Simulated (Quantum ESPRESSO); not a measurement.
# Angle-resolved view of the (100) face of bcc Be (8-atom slab), part 2 of 7

Aim: the bands that angle-resolved photoemission would see on the (100) face of bcc Be (8-atom slab), and the vacuum level.

Quantum ESPRESSO 7.5; DFT, PBEsol, plane waves, ultrasoft GBRV pseudopotentials, scalar-relativistic.

So far. Step 2 (The crystal that the slab is cut from): The run ends at a pressure of -1.94 GPa.

This is not the structure that Be takes at ambient pressure and room temperature (hexagonal, No. 194); it is a model or a phase of other conditions.

## Step 3: Relaxation

System of this step: Be. The cell holds 8 atoms: 8 Be. Its edges and angles: a = 2.506 Å, b = 2.506 Å, c = 21.772 Å, α = 90.0°, β = 90.0°, γ = 90.0°. It derives from Be. How the cell was made: stoichiometric; both faces alike. Regions: L1, 1 atom (1 Be); L2, 1 atom (1 Be); L3, 1 atom (1 Be); mid, 2 atoms (2 Be); rest, 3 atoms (3 Be). Vacuum lies along c.

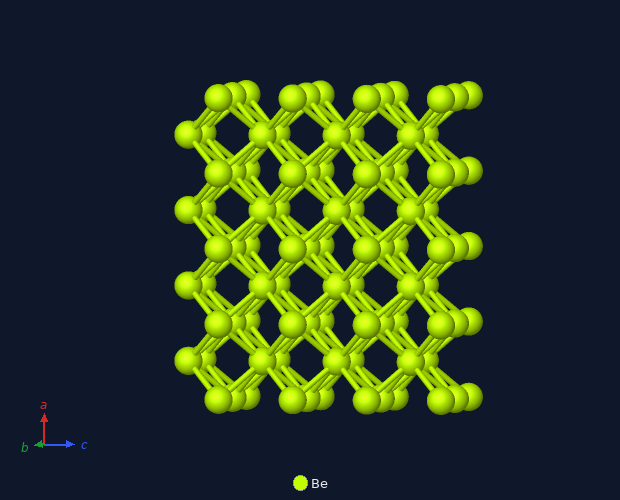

The cell of this step (beryllium green). 4×2×1 cells are drawn. Some periodic images of atoms are drawn too.

Levels and vacuum steps follow bond lengths, so the atoms are relaxed first. 2 atoms are held to stand for the bulk.

The input, relax.in:

```
&control
  calculation = 'relax'
  prefix = 'pes'
  outdir = './tmp'
  pseudo_dir = './pp'
  tprnfor = .true.
  nstep = 45
  forc_conv_thr = 0.00117
/
&system
  ibrav = 0
  nat = 8
  ntyp = 1
  ecutwfc = 40.0
  ecutrho = 200.0
  occupations = 'smearing'
  nbnd = 24
  smearing = 'fd'
  degauss = 0.00367
/
&electrons
  conv_thr = 4.8e-08
  mixing_beta = 0.3
  electron_maxstep = 120
  mixing_mode = 'local-TF'
/
&ions
/
ATOMIC_SPECIES
Be 9.0122 be_pbesol_v1.4.uspp.F.UPF
CELL_PARAMETERS angstrom
 2.506241903 0.000000000 0.000000000
 0.000000000 2.506241903 0.000000000
 0.000000000 0.000000000 21.771846659
ATOMIC_POSITIONS crystal
Be 1.000000000 1.000000000 0.701449303
Be 0.500000000 0.500000000 0.643892359
Be 1.000000000 1.000000000 0.586335415
Be 0.500000000 0.500000000 0.528778472 0 0 0
Be 1.000000000 1.000000000 0.471221528 0 0 0
Be 0.500000000 0.500000000 0.413664585
Be 1.000000000 1.000000000 0.356107641
Be 0.500000000 0.500000000 0.298550697
K_POINTS automatic
12 12 1 0 0 0
```

Command:

```bash
$ OMP_NUM_THREADS=1 mpirun -n 4 pw.x -nk 4 -in relax.in > relax.out
```

The program printed:

```text
[banner, memory and clock lines left out]
Program PWSCF v.7.5 starts

          URL

     Message from routine setup:
     using ibrav=0 with symmetry is DISCOURAGED, use correct ibrav instead

     G-vector sticks info

     bravais-lattice index     =            0
     lattice parameter (alat)  =       4.7361  a.u.
     unit-cell volume          =     922.8643 (a.u.)^3
     number of atoms/cell      =            8
     number of atomic types    =            1
     number of electrons       =        32.00
     number of Kohn-Sham states=           24
     kinetic-energy cutoff     =      40.0000  Ry
     charge density cutoff     =     200.0000  Ry
     scf convergence threshold =      4.8E-08
     mixing beta               =       0.3000
     number of iterations used =            8  local-TF  mixing
     energy convergence thresh.=      1.0E-04
     force convergence thresh. =      1.2E-03
     Exchange-correlation= SLA  PW   PSX  PSC
                           (   1   4  10   8   0   0   0)
     nstep                     =           45

     celldm(1)=   4.736111  celldm(2)=   0.000000  celldm(3)=   0.000000
     celldm(4)=   0.000000  celldm(5)=   0.000000  celldm(6)=   0.000000

     crystal axes: (cart. coord. in units of alat)
               a(1) = (   1.000000   0.000000   0.000000 )
               a(2) = (   0.000000   1.000000   0.000000 )
               a(3) = (   0.000000   0.000000   8.687049 )

     reciprocal axes: (cart. coord. in units 2 pi/alat)
               b(1) = (  1.000000  0.000000  0.000000 )
               b(2) = (  0.000000  1.000000  0.000000 )
               b(3) = (  0.000000  0.000000  0.115114 )

     PseudoPot. # 1 for Be read from file:
     ./pp/be_pbesol_v1.4.uspp.F.UPF
     Pseudo is Ultrasoft, Zval =  4.0
     Generated by new atomic code, or converted to UPF format
     Using radial grid of  769 points,  6 beta functions with:
                l(1) =   0
                l(2) =   0
                l(3) =   0
                l(4) =   1
                l(5) =   1
                l(6) =   2
     Q(r) pseudized with 10 coefficients,  rinner =    1.000   1.000   1.000
                                                       1.000   1.000

     atomic species   valence    mass     pseudopotential
     Be                4.00     9.01220     Be( 1.00)

     16 Sym. Ops., with inversion, found ( 8 have fractional translation)

   Cartesian axes

     site n.     atom                  positions (alat units)
         1        Be     tau(   1) = (   1.0000000   1.0000000   6.0935246  )
         2        Be     tau(   2) = (   0.5000000   0.5000000   5.5935246  )
         3        Be     tau(   3) = (   1.0000000   1.0000000   5.0935246  )
         4        Be     tau(   4) = (   0.5000000   0.5000000   4.5935246  )
         5        Be     tau(   5) = (   1.0000000   1.0000000   4.0935246  )
         6        Be     tau(   6) = (   0.5000000   0.5000000   3.5935246  )
         7        Be     tau(   7) = (   1.0000000   1.0000000   3.0935246  )
         8        Be     tau(   8) = (   0.5000000   0.5000000   2.5935246  )

     number of k points=    28  Fermi-Dirac smearing, width (Ry)=  0.0037
                       cart. coord. in units 2pi/alat
        k(    1) = (   0.0000000   0.0000000   0.0000000), wk =   0.0138889
        k(    2) = (   0.0000000   0.0833333   0.0000000), wk =   0.0555556
        k(    3) = (   0.0000000   0.1666667   0.0000000), wk =   0.0555556
        k(    4) = (   0.0000000   0.2500000   0.0000000), wk =   0.0555556
        k(    5) = (   0.0000000   0.3333333   0.0000000), wk =   0.0555556
        k(    6) = (   0.0000000   0.4166667   0.0000000), wk =   0.0555556
        k(    7) = (   0.0000000  -0.5000000   0.0000000), wk =   0.0277778
        k(    8) = (   0.0833333   0.0833333   0.0000000), wk =   0.0555556
        k(    9) = (   0.0833333   0.1666667   0.0000000), wk =   0.1111111
        k(   10) = (   0.0833333   0.2500000   0.0000000), wk =   0.1111111
        k(   11) = (   0.0833333   0.3333333   0.0000000), wk =   0.1111111
        k(   12) = (   0.0833333   0.4166667   0.0000000), wk =   0.1111111
        k(   13) = (   0.0833333  -0.5000000   0.0000000), wk =   0.0555556
        k(   14) = (   0.1666667   0.1666667   0.0000000), wk =   0.0555556
        k(   15) = (   0.1666667   0.2500000   0.0000000), wk =   0.1111111
        k(   16) = (   0.1666667   0.3333333   0.0000000), wk =   0.1111111
[...]
k(   21) = (   0.2500000   0.4166667   0.0000000), wk =   0.1111111
        k(   22) = (   0.2500000  -0.5000000   0.0000000), wk =   0.0555556
        k(   23) = (   0.3333333   0.3333333   0.0000000), wk =   0.0555556
        k(   24) = (   0.3333333   0.4166667   0.0000000), wk =   0.1111111
        k(   25) = (   0.3333333  -0.5000000   0.0000000), wk =   0.0555556
        k(   26) = (   0.4166667   0.4166667   0.0000000), wk =   0.0555556
        k(   27) = (   0.4166667  -0.5000000   0.0000000), wk =   0.0555556
        k(   28) = (  -0.5000000  -0.5000000   0.0000000), wk =   0.0138889

     Dense  grid:    44109 G-vectors     FFT dimensions: (  24,  24, 192)

     Smooth grid:    31713 G-vectors     FFT dimensions: (  20,  20, 180)

     Initial potential from superposition of free atoms

     starting charge      31.9987, renormalised to      32.0000

     negative rho (up, down):  6.279E-05 0.000E+00
     Starting wfcs are   40 randomized atomic wfcs

     per-process dynamical memory:    48.1 Mb

     Self-consistent Calculation

     iteration #  1     ecut=    40.00 Ry     beta= 0.30
     Davidson diagonalization with overlap
     ethr =  1.00E-02,  avg # of iterations =  2.0

     negative rho (up, down):  8.064E-08 0.000E+00

     total energy              =    -224.71968420 Ry
     estimated scf accuracy    <       1.02845252 Ry

     iteration #  2     ecut=    40.00 Ry     beta= 0.30
     Davidson diagonalization with overlap
     ethr =  3.21E-03,  avg # of iterations =  1.0

     total energy              =    -224.55927203 Ry
     estimated scf accuracy    <       0.74671150 Ry

     iteration #  3     ecut=    40.00 Ry     beta= 0.30
     Davidson diagonalization with overlap
     ethr =  2.33E-03,  avg # of iterations =  2.2

     total energy              =    -224.63121672 Ry
     estimated scf accuracy    <       0.03725424 Ry

     iteration #  4     ecut=    40.00 Ry     beta= 0.30
     Davidson diagonalization with overlap
     ethr =  1.16E-04,  avg # of iterations =  4.0

     total energy              =    -224.63092723 Ry
     estimated scf accuracy    <       0.06736846 Ry

[...]
the Fermi energy is     2.6644 ev

!    total energy              =    -224.62829114 Ry
[...]
smearing contrib. (-TS)   =      -0.00085611 Ry
     internal energy E=F+TS    =    -224.62743503 Ry

     The total energy is F=E-TS. E is the sum of the following terms:
     one-electron contribution =   -1272.72273374 Ry
     hartree contribution      =     603.18267635 Ry
     xc contribution           =     -39.50292412 Ry
     ewald contribution        =     484.41554648 Ry

     convergence has been achieved in   8 iterations

     Forces acting on atoms (cartesian axes, Ry/au):

[...]
Total force =     0.002848     Total SCF correction =     0.000012
     Energy error            =      1.1E-05 Ry
     Gradient error          =      1.7E-03 Ry/Bohr

     number of scf cycles    =   7
     number of bfgs steps    =   6

     energy             old  =    -224.6282800863 Ry
     energy             new  =    -224.6282911424 Ry

     CASE: energy            _new < energy            _old

     new trust radius        =       0.0041578185 bohr
     new conv_thr            =       0.0000000005 Ry

ATOMIC_POSITIONS (crystal)
Be               1.0000000000        1.0000000000        0.6998406113
Be               0.5000000000        0.5000000000        0.6448768191
Be               1.0000000000        1.0000000000        0.5866202072
Be               0.5000000000        0.5000000000        0.5287784720    0   0   0
Be               1.0000000000        1.0000000000        0.4712215280    0   0   0
Be               0.5000000000        0.5000000000        0.4133797928
Be               1.0000000000        1.0000000000        0.3551231809
Be               0.5000000000        0.5000000000        0.3001593887

     XML data file
     NEW-OLD atomic charge density approx. for the potential

[...]
per-process dynamical memory:    78.6 Mb

     Self-consistent Calculation

[...]
Threshold (ethr) on eigenvalues was too large:
     Diagonalizing with lowered threshold

[...]
total energy              =    -224.62830786 Ry
[...]
iteration #  2     ecut=    40.00 Ry     beta= 0.30
     Davidson diagonalization with overlap
     ethr =  3.39E-08,  avg # of iterations =  1.0

     negative rho (up, down):  3.484E-05 0.000E+00

     total energy              =    -224.62830524 Ry
     estimated scf accuracy    <       0.00000675 Ry

     iteration #  3     ecut=    40.00 Ry     beta= 0.30
     Davidson diagonalization with overlap
     ethr =  2.11E-08,  avg # of iterations =  2.0

     negative rho (up, down):  3.542E-05 0.000E+00

     total energy              =    -224.62830651 Ry
     estimated scf accuracy    <       0.00000017 Ry

     iteration #  4     ecut=    40.00 Ry     beta= 0.30
     Davidson diagonalization with overlap
     ethr =  5.18E-10,  avg # of iterations =  2.0

     negative rho (up, down):  3.408E-05 0.000E+00

     total energy              =    -224.62830654 Ry
     estimated scf accuracy    <       0.00000005 Ry

     iteration #  5     ecut=    40.00 Ry     beta= 0.30
     Davidson diagonalization with overlap
     ethr =  1.60E-10,  avg # of iterations =  1.9

     negative rho (up, down):  3.438E-05 0.000E+00

     total energy              =    -224.62830655 Ry
     estimated scf accuracy    <       0.00000001 Ry

     iteration #  6     ecut=    40.00 Ry     beta= 0.30
     Davidson diagonalization with overlap
     ethr =  4.22E-11,  avg # of iterations =  1.1

     negative rho (up, down):  3.864E-05 0.000E+00

     total energy              =    -224.62830653 Ry
     estimated scf accuracy    <       0.00000001 Ry

     iteration #  7     ecut=    40.00 Ry     beta= 0.30
     Davidson diagonalization with overlap
     ethr =  3.81E-11,  avg # of iterations =  2.3

     negative rho (up, down):  4.031E-05 0.000E+00

     total energy              =    -224.62830652 Ry
     estimated scf accuracy    <          1.2E-09 Ry

     iteration #  8     ecut=    40.00 Ry     beta= 0.30
     Davidson diagonalization with overlap
     ethr =  3.69E-12,  avg # of iterations =  1.9

     negative rho (up, down):  4.185E-05 0.000E+00

     total energy              =    -224.62830652 Ry
     estimated scf accuracy    <          1.0E-09 Ry

     iteration #  9     ecut=    40.00 Ry     beta= 0.30
     Davidson diagonalization with overlap
     ethr =  3.18E-12,  avg # of iterations =  2.1

     negative rho (up, down):  4.363E-05 0.000E+00

     End of self-consistent calculation

[...]
k = 0.0000-0.5000 0.0000 (  3986 PWs)   bands (ev):

[...]
k = 0.0833-0.5000 0.0000 (  3956 PWs)   bands (ev):

[...]
k = 0.1667 0.3333 0.0000 (  3927 PWs)   bands (ev):

[...]
k = 0.1667 0.4167 0.0000 (  3935 PWs)   bands (ev):

[...]
k = 0.1667-0.5000 0.0000 (  3952 PWs)   bands (ev):

[...]
k = 0.2500 0.2500 0.0000 (  3925 PWs)   bands (ev):

[...]
k = 0.2500 0.3333 0.0000 (  3940 PWs)   bands (ev):

[...]
k = 0.2500 0.4167 0.0000 (  3952 PWs)   bands (ev):

[...]
k = 0.2500-0.5000 0.0000 (  3938 PWs)   bands (ev):

[...]
k = 0.3333 0.3333 0.0000 (  3965 PWs)   bands (ev):

[...]
k = 0.3333 0.4167 0.0000 (  3948 PWs)   bands (ev):

[...]
k = 0.3333-0.5000 0.0000 (  3956 PWs)   bands (ev):

[...]
k = 0.4167 0.4167 0.0000 (  3948 PWs)   bands (ev):

[...]
-3.4026  -2.5656  -1.8396  -1.2976  -0.9042   0.3784   0.5554   2.0807
     2.6252   3.0348   3.4795   3.4982   5.0260   5.2428   5.3835   5.9678

          k = 0.4167-0.5000 0.0000 (  3944 PWs)   bands (ev):

   -97.7568 -97.7568 -97.2029 -97.2029 -97.1195 -97.1195 -96.8091 -96.8091
    -2.4645  -2.4645  -1.5741  -1.5741  -0.2213  -0.2213   1.5500   1.5500
     3.6956   3.6956   3.7026   3.7026   3.7937   3.7937   5.0181   5.0181

          k =-0.5000-0.5000 0.0000 (  3932 PWs)   bands (ev):

   -97.7566 -97.7566 -97.2027 -97.2027 -97.1193 -97.1193 -96.8089 -96.8089
    -2.1587  -2.1587  -1.2227  -1.2227   0.2381   0.2381   2.3098   2.3098
     3.1473   3.1473   3.2397   3.2397   3.3153   3.3153   4.9300   4.9300

     the Fermi energy is     2.6694 ev

!    total energy              =    -224.62830652 Ry
     estimated scf accuracy    <          8.7E-11 Ry
     smearing contrib. (-TS)   =      -0.00086315 Ry
     internal energy E=F+TS    =    -224.62744337 Ry

     The total energy is F=E-TS. E is the sum of the following terms:
     one-electron contribution =   -1273.36865838 Ry
     hartree contribution      =     603.50755631 Ry
     xc contribution           =     -39.50443075 Ry
     ewald contribution        =     484.73808946 Ry

     convergence has been achieved in   9 iterations

     Forces acting on atoms (cartesian axes, Ry/au):

     atom    1 type  1   force =     0.00000000    0.00000000   -0.00044475
     atom    2 type  1   force =     0.00000000    0.00000000   -0.00146555
     atom    3 type  1   force =     0.00000000    0.00000000    0.00014272
     atom    4 type  1   force =     0.00000000    0.00000000    0.00195713
     atom    5 type  1   force =     0.00000000    0.00000000   -0.00195713
     atom    6 type  1   force =     0.00000000    0.00000000   -0.00014272
     atom    7 type  1   force =     0.00000000    0.00000000    0.00146555
     atom    8 type  1   force =     0.00000000    0.00000000    0.00044475

     Total force =     0.002175     Total SCF correction =     0.000021
     Energy error            =      1.5E-05 Ry
     Gradient error          =      1.5E-03 Ry/Bohr

     number of scf cycles    =   8
     number of bfgs steps    =   7

     energy             old  =    -224.6282911424 Ry
```

It took 54 s on 4 MPI ranks of Intel Xeon 6975P-C (Granite Rapids), shared host.

Relaxation path:

| step | energy less that of the first step (eV) | largest force (eV/Å) |
| --- | --- | --- |
| 1 | 0.0000 | 0.1927 |
| 2 | -0.0028 | 0.1680 |
| 3 | -0.0052 | 0.1473 |
| 4 | -0.0078 | 0.1119 |
| 5 | -0.0099 | 0.0562 |
| 6 | -0.0104 | 0.0430 |
| 7 | -0.0105 | 0.0461 |
| 8 | -0.0107 | 0.0503 |
| 9 | -0.0110 | 0.0546 |

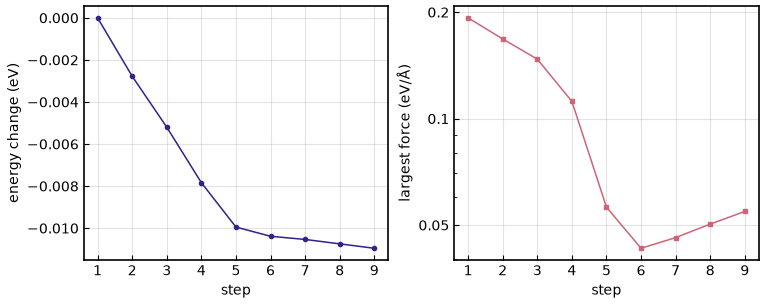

Energy and largest force along the relaxation.

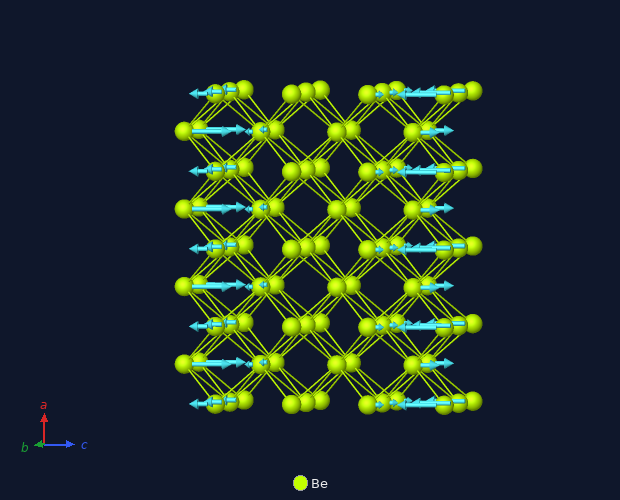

Displacements in the relaxation, exaggerated; the longest in the cell stands for 0.04 Å. 4×2×1 cells are drawn. Some periodic images of atoms are drawn too.

The atoms that moved most (Å):

```csv
atom,dx,dy,dz,length
Be1,0.000,0.000,-0.038,0.038
Be8,0.000,0.000,0.038,0.038
Be2,0.000,0.000,0.018,0.018
Be7,0.000,0.000,-0.018,0.018
Be3,0.000,0.000,0.008,0.008
Be6,0.000,0.000,-0.008,0.008
```

Numbers from this step:

- free energy: -3056.2240 eV
- Fermi energy: 2.675 eV

The relaxation ends 1.4 meV an atom lower, with a reported largest force of 0.055 eV/Å.

(Continued in part 3 of 7.)

[Logs are printed without paths, hosts, clocks, repeated set-up lines and the standing remarks that a program may print on its own settings, such as how far it seeks lower states.]

[Hosts, paths, dates, database ids (printed as entryN), source tags and the programs' standing remarks are cut or masked in the printed files.]

[Maps of the electrostatic potential energy from the unnamed code leave out the sawtooth potential of an applied field or a dipole correction, so their vacuum need not be flat; work functions include it.]
